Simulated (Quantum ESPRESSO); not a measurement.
# Counting the atoms in a cell of V₃Si

V₃Si (space group Pm3̄n, No. 223), with a = 4.605 Å. This is the relaxed structure, by LDA in Quantum ESPRESSO.

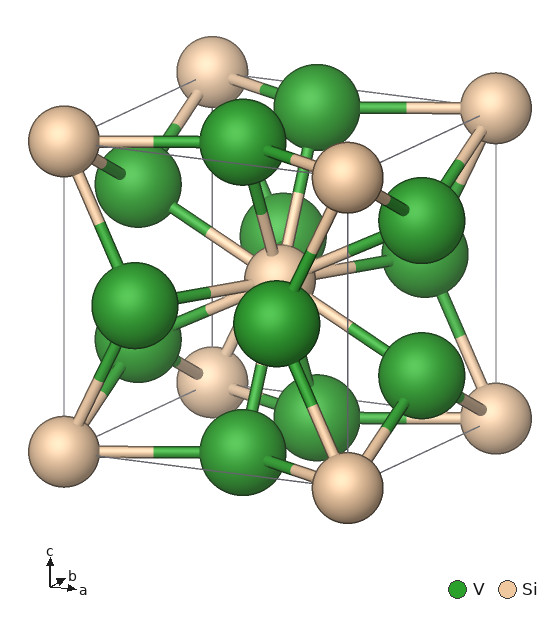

An atom on a face belongs half to this cell, one on an edge a quarter and one at a corner an eighth, since the neighbouring cells share it. That gives:

| element | place | drawn | share of each | atoms |
| --- | --- | --- | --- | --- |
| V | on a face | 12 | 1/2 | 6 |
| Si | at a corner | 8 | 1/8 | 1 |
| Si | inside | 1 | 1 | 1 |

So the cell holds 6 V and 2 Si, which is two formula units of V₃Si.

Its volume is 97.63 Å³ and the atoms in it weigh 361.82 u, so the density is 361.82 × 1.6605 / 97.63 = 6.15 g/cm³.

Cost of the run (Quantum ESPRESSO's pw.x, cell relaxation, LDA, spin-polarised, V3Si, 8 atoms, k-mesh 6×6×6, cutoff 1142.9 eV): 5.3 min of wall time on 8 MPI ranks of Arm Neoverse V2, shared host.

[This study's Quantum ESPRESSO runs used version 7.5.]
